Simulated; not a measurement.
System: N on a slab of content Ag.

Structure:
```xyz
5
Lattice="2.9037 0.0000 0.0000 -1.4518 2.5147 0.0000 0.0000 0.0000 26.4957" Properties=species:S:1:pos:R:3 pbc="T T T"
Ag    1.4519    0.8382    8.5001
Ag    0.0000    1.6765   10.8738
Ag    1.4519    0.8382   13.2269
Ag    0.0000    1.6765   15.5800
Ag    1.4519    0.8382   17.9609
```

How it was computed, with an electronic-structure code: adsorption at several starting sites on a slab cut from the named crystal, one adsorbate a surface cell, the lower planes held, the adsorption energy counts from the clean slab and the free, spin-polarised adsorbate, negative where bound, plane waves with PAW datasets, Γ-centred k mesh. Level: r2SCAN, no spin polarisation.

- crystal formula: Ag
- crystal space group number: 194
- Miller index h: 0
- Miller index k: 0
- Miller index l: 1
- top plane: Ag
- bottom plane: Ag
- planes: 5
- surface cell: (1, 1)
- slab thickness as cut: 9.5 Å
- vacuum: 17 Å
- surface area: 7.302 Å²
- wave cutoff: 500 eV
- k mesh: 12×12×1
- occupations: Gaussian
- smearing width: 0.1 eV
- boundary: dipole corrected
- adsorbate: N

Sites are named by a rule of distances and placed in fractions of the cell vectors a and b; the slab's top layers relax too; key: 1 = top site at (0.67, 0.33); 2 = hollow site at (0.00, 0.00).

Predict the adsorption energy of each starting site.

Among these starts the lowest is no. 2, at −0.615 eV; no. 1 is 1.154 eV higher.

```json
{"starting site": "no. 1", "adsorption energy (eV)": "0.539"}
{"starting site": "no. 2", "adsorption energy (eV)": "-0.615"}
```

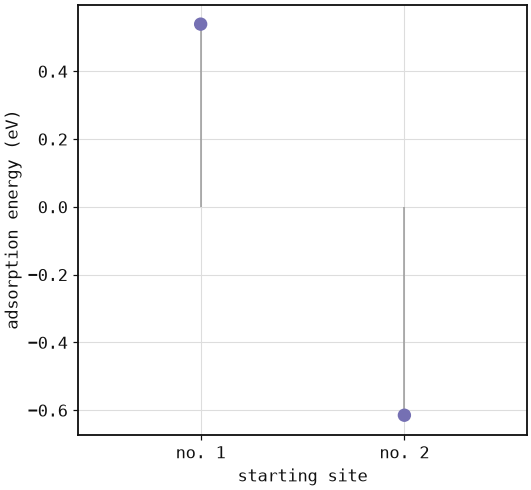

Limits of the calculation: open-shell adsorbate run without spin; xc potential rough in thin density.

Cost: 3 timed runs behind this (r2SCAN relaxation; inputs of 5 to 6 atoms) needed 23 to 69 s of wall time each, on 2 threads of AMD EPYC 9R45 (Zen 5) or Intel Xeon 6975P-C (Granite Rapids). Launch command: `dft run input.yaml --threads 2 --pin off --max-ram 5120MiB --backend cpu --events-out ev --progress --plain --runs-dir out`. The hosts were shared with other jobs. The program was a development build.
